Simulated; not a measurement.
# B₂ (triplet): one geometry, many settings at distance B1–B2 = 1.562 Å

Aim: run B₂ (triplet) at one geometry under a spread of methods and options, and see what each costs and gives.

The runs use an electronic-structure code, Gaussian basis; the settings change from run to run.

13 further runs of the same task are left out: 10 that didn't finish, 3 set aside as unsound or not needed.

### Step 1. What is computed

The geometry derives from a PBE0/def2-TZVP stationary point (not a proven minimum). One bond is set to the value named and the two fragments are kept rigid.

2 atoms, charge 0, spin multiplicity 3.

Atoms are counted from 1 here; the program's logs count them from 0.

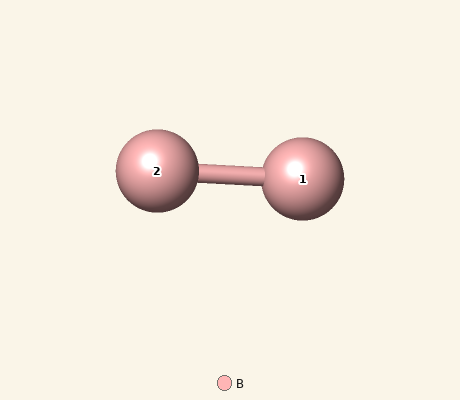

The structure; boron pink; atoms are numbered from 1 in the order of the file.

### Step 2. MRCISD+Q(relaxed)(6,6)/def2-SVP

in.yaml

```yaml
crystal:
  periodic: [false, false, false]
  atoms:
    - {symbol: B, position_ang: [0.000000, 0.000000, 0.000000]}
    - {symbol: B, position_ang: [0.000000, 0.000000, 1.561787]}
basis:
  gaussian: {orbitals: def2-SVP}
magnetization: {spin_polarized: false, initial_magnetization: 2}
correlation: {method: fic_mrcisd_q_relaxed, electrons: outside_noble_gas, active_space: {window: {electrons: 6, orbitals: 6}}}
accuracy: high
scf: {lower_state_search: off}
```

Started as:

```sh
$ dft run in.yaml --threads 1 --pin off --events-out ev --progress --plain --max-ram 2393MiB
```

Standard output, shortened:

```text
Functional definition: HF
  name "HF"
  cite "Fock, Z. Phys. 61, 126 (1930) doi:10.1007/BF01340294"
  parent pbe
[...]
561 factors; integrals over basis functions are off by at most 2.9e-9 eV
[...]
mean field -1334.04196509 eV, -49.0251379711 hartree, gradient 1.0e-8 eV, S^2 2.000000; 0 other end points of the search recorded, 0 dependent functions left out
reference -1334.04196509 eV, -49.0251379711 hartree; 6, 4 occupied and 22, 24 virtual orbitals, 561 factors
state -1336.49647258 eV, -49.1153394576 hartree
contracted CI cycle   1: correlation 0.00000000 eV, 0.0000000000 hartree, residual 1.10e1 eV
contracted CI cycle   2: correlation -2.49859644 eV, -0.0918217255 hartree, residual 2.39e0 eV
contracted CI cycle   3: correlation -2.63854314 eV, -0.0969646718 hartree, residual 8.46e-1 eV
contracted CI cycle   4: correlation -2.65464176 eV, -0.0975562854 hartree, residual 4.41e-1 eV
contracted CI cycle   5: correlation -2.65989421 eV, -0.0977493094 hartree, residual 2.38e-1 eV
contracted CI cycle   6: correlation -2.66130938 eV, -0.0978013159 hartree, residual 9.33e-2 eV
contracted CI cycle   7: correlation -2.66153119 eV, -0.0978094671 hartree, residual 3.39e-2 eV
contracted CI cycle   8: correlation -2.66156466 eV, -0.0978106972 hartree, residual 1.42e-2 eV
contracted CI cycle   9: correlation -2.66156955 eV, -0.0978108768 hartree, residual 5.00e-3 eV
contracted CI cycle  10: correlation -2.66157017 eV, -0.0978108996 hartree, residual 2.22e-3 eV
contracted CI cycle  11: correlation -2.66157028 eV, -0.0978109036 hartree, residual 1.18e-3 eV
contracted CI cycle  12: correlation -2.66157031 eV, -0.0978109050 hartree, residual 5.01e-4 eV
contracted CI cycle  13: correlation -2.66157032 eV, -0.0978109052 hartree, residual 1.79e-4 eV
contracted CI cycle  14: correlation -2.66157032 eV, -0.0978109052 hartree, residual 5.63e-5 eV
contracted CI cycle  15: correlation -2.66157032 eV, -0.0978109052 hartree, residual 1.77e-5 eV
contracted CI cycle  16: correlation -2.66157032 eV, -0.0978109052 hartree, residual 6.39e-6 eV
contracted CI cycle  17: correlation -2.66157032 eV, -0.0978109052 hartree, residual 2.98e-6 eV
contracted CI cycle  18: correlation -2.66157032 eV, -0.0978109052 hartree, residual 1.36e-6 eV
contracted CI cycle  19: correlation -2.66157032 eV, -0.0978109052 hartree, residual 5.22e-7 eV
state -1336.49647258 eV, -49.1153394576 hartree; corrected -1339.37750018 eV, -49.2212152691 hartree
Total energy: -1339.37750018 eV, -49.2212152691 hartree
Checks for a lower state left out: stability, starts, cluster_reference, orbital_swaps, neighbouring_geometries, increment
```

Run time: 0.93 s. Hardware: 1 thread of Arm Neoverse V1, shared host.

From the report: 48 determinants; active occupations 1.99, 1.62, 1.00, 0.98, 0.37, 0.05.

### Step 3. CCSD on ROHF/cc-pVTZ

in.yaml

```yaml
crystal:
  periodic: [false, false, false]
  atoms:
    - {symbol: B, position_ang: [0.000000, 0.000000, 0.000000]}
    - {symbol: B, position_ang: [0.000000, 0.000000, 1.561787]}
basis:
  gaussian: {orbitals: cc-pVTZ}
magnetization: {spin_polarized: false, initial_magnetization: 2}
correlation: {method: ccsd, electrons: valence, diis_vectors: 12}
accuracy: high
output: {forces: true}
```

The command is unchanged.

Standard output, shortened:

```text
Functional definition: HF
  name "HF"
  cite "Fock, Z. Phys. 61, 126 (1930) doi:10.1007/BF01340294"
  parent pbe
[...]
846 factors; integrals over basis functions are off by at most 3.4e-9 eV
[...]
mean field -1336.19881510 eV, -49.1044007469 hartree, gradient 1.3e-8 eV, S^2 2.000000; 17 other end points of the search recorded, 0 dependent functions left out
[...]
determinant -1336.19881510 eV, -49.1044007469 hartree, with singles and doubles -1340.38647595 eV, -49.2582944444 hartree
determinant -1336.01395267 eV, -49.0976071777 hartree, with singles and doubles -1340.52805500 eV, -49.2634973787 hartree
determinant -1335.73031844 eV, -49.0871838120 hartree, with singles and doubles -1340.92339293 eV, -49.2780257797 hartree
determinant -1335.62844624 eV, -49.0834400778 hartree, with singles and doubles -1339.46277500 eV, -49.2243490606 hartree
[...]
unrestricted determinant -1337.48378498 eV, -49.1516225189 hartree, S^2 2.9128
2 core orbitals not correlated: weight in the atoms' cores, before any rotation towards them, 1.000 or more for the frozen orbitals, at most 0.000 for the correlated occupied ones
reference -1335.73031844 eV, -49.0871838120 hartree; 4, 2 occupied and 54, 56 virtual orbitals, 846 factors
second order -4.44145774 eV of doubles, -0.05077857 eV of singles
cycle   1  -5.19456995 eV  change   -4.8e-6 eV  update   3.3e-6
[...]
cycle  20  -5.19457436 eV  change  -3.8e-10 eV  update  2.8e-10
WARN: the results are in doubt because among natural orbitals full CI differs from the method by -0.220 eV
[...]
Total energy: -1340.92489279 eV, -49.2780808986 hartree
Atom 0 at     0.000000     0.000000     0.000000 Å, force    -0.000000    -0.000000    -0.994875 eV/Å
Atom 1 at     0.000000     0.000000     1.561787 Å, force     0.000000     0.000000     0.994875 eV/Å
Dipole moment:    -0.000000     0.000000    -0.000000 e Å
In doubt: among natural orbitals full CI differs from the method by -0.220 eV
```

Wall time 22 s (1 thread of Arm Neoverse V1, shared host); peak memory 0.35 GiB.

From the report: correlation -5.1946 eV; T1 0.042; largest double amplitude 0.29. Mind the lines of doubt at the end of the log.

### Step 4. BCCD(T) on UHF/cc-pVTZ

in.yaml

```yaml
crystal:
  periodic: [false, false, false]
  atoms:
    - {symbol: B, position_ang: [0.000000, 0.000000, 0.000000]}
    - {symbol: B, position_ang: [0.000000, 0.000000, 1.561787]}
basis:
  gaussian: {orbitals: cc-pVTZ}
magnetization: {spin_polarized: true, initial_magnetization: 2}
correlation: {method: bccd_t, electrons: outside_noble_gas}
output: {forces: true}
```

The command is unchanged.

Standard output, shortened:

```text
Functional definition: HF
  name "HF"
  cite "Fock, Z. Phys. 61, 126 (1930) doi:10.1007/BF01340294"
  parent pbe
[...]
360 factors; integrals over basis functions are off by at most 9.7e-4 eV
[...]
mean field -1337.48377697 eV, -49.1516222246 hartree, gradient 2.8e-6 eV, S^2 2.912798; 25 other end points of the search recorded, 0 dependent functions left out
determinant -1337.48377697 eV, -49.1516222246 hartree, with singles and doubles -1340.98693144 eV, -49.2803607767 hartree
determinant -1336.72323313 eV, -49.1236727540 hartree, with singles and doubles -1340.24821075 eV, -49.2532132920 hartree
determinant -1336.28122595 eV, -49.1074292898 hartree, with singles and doubles -1340.41877905 eV, -49.2594815617 hartree
determinant -1336.20020525 eV, -49.1044518339 hartree, with singles and doubles -1340.53340485 eV, -49.2636939819 hartree
[...]
2 core orbitals not correlated: weight in the atoms' cores, before any rotation towards them, 1.000 or more for the frozen orbitals, at most 0.000 for the correlated occupied ones
reference -1337.48377697 eV, -49.1516222246 hartree; 4, 2 occupied and 54, 56 virtual orbitals, 360 factors
second order -2.64665667 eV of doubles, -0.00000000 eV of singles
cycle   1  -3.51391273 eV  change   -3.1e-3 eV  update   3.4e-2
[...]
cycle  22  -3.48320183 eV  change   -3.2e-7 eV  update   2.8e-7
perturbative correction -0.32897771 eV, -0.0120897078 hartree
WARN: the results are in doubt because among natural orbitals full CI differs from the method by -0.108 eV
[...]
Total energy: -1341.29595651 eV, -49.2917172386 hartree
Atom 0 at     0.000000     0.000000     0.000000 Å, force    -0.000000    -0.000000    -1.014012 eV/Å
Atom 1 at     0.000000     0.000000     1.561787 Å, force     0.000000     0.000000     1.014013 eV/Å
Dipole moment:    -0.000000     0.000000     0.008571 e Å
In doubt: among natural orbitals full CI differs from the method by -0.108 eV
```

Run time: 13 s. Hardware: 1 thread of Arm Neoverse V1, shared host; peak memory 0.3 GiB.

From the report: ⟨S²⟩ of the determinant 2.913 (pure triplet: 2.00); correlation -3.8122 eV; largest double amplitude 0.17. The determinant is far from a pure spin state, so its energy mixes those of several spin states (harmless only where they are near-degenerate, as at dissociation). The program marks this result as in doubt; its last lines say why.

### Step 5. All runs side by side

 † marks a result that the program doubts.

| level | correlated | functions | energy (eV) | time |
| --- | --- | --- | --- | --- |
| MRCISD+Q(relaxed)(6,6)/def2-SVP | outside noble gas | 28 | -1339.3775 | 0.93 s |
| CCSD on ROHF/cc-pVTZ † | valence | 60 | -1340.9249 | 22 s |
| BCCD(T) on UHF/cc-pVTZ † | outside noble gas | 60 | -1341.2960 | 13 s |

### Step 6. What came out

```
quantity                                    value
    runs                                        3
quickest  MRCISD+Q(relaxed)(6,6)/def2-SVP, 0.93 s
 slowest             CCSD on ROHF/cc-pVTZ †, 22 s
```

Total energies in different bases, with other cores or another treatment of relativity can't be set against each other. CCSD on ROHF/cc-pVTZ † took 23 times as long as MRCISD+Q(relaxed)(6,6)/def2-SVP; the jobs differ in more than the method.
